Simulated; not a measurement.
# Unstable phonons of O₂

O₂ (space group Fd3̄m, No. 227), with a = 4.339 Å. Frequencies computed with PBEsol from force constants that density-functional perturbation theory gave on 4 × 4 × 4 wavevectors (a plane-wave cutoff of 420 eV and 16 × 16 × 16 k-points), at the computed lattice constants.

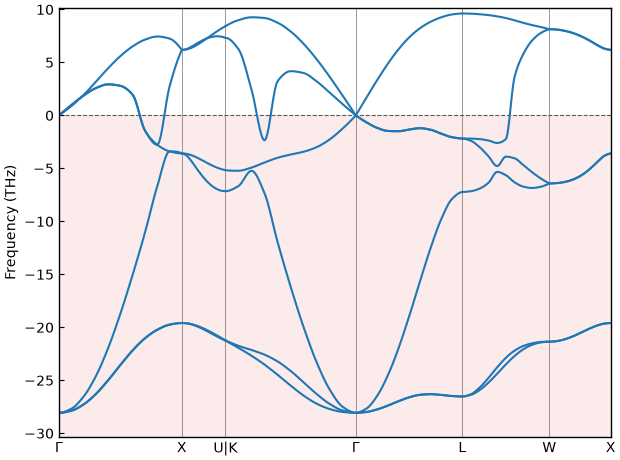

Imaginary frequencies are drawn below zero, as usual. Five branches dip below zero; the softest mode has 28.07i THz, at Γ. A static lattice of this kind isn't a minimum of the energy with PBEsol: displacing the atoms along the softest mode lowers it. Interpolated over the whole Brillouin zone, roughly 71 % of the modes are imaginary.

Whether O₂ takes this structure at room conditions isn't tested here.

Measured cost: 1.7 min on 4 threads of Arm Neoverse V1, shared host (DFPT phonons, PBEsol, O, 2 atoms, k-mesh 16×16×16, cutoff 420 eV, q-mesh 4×4×4).
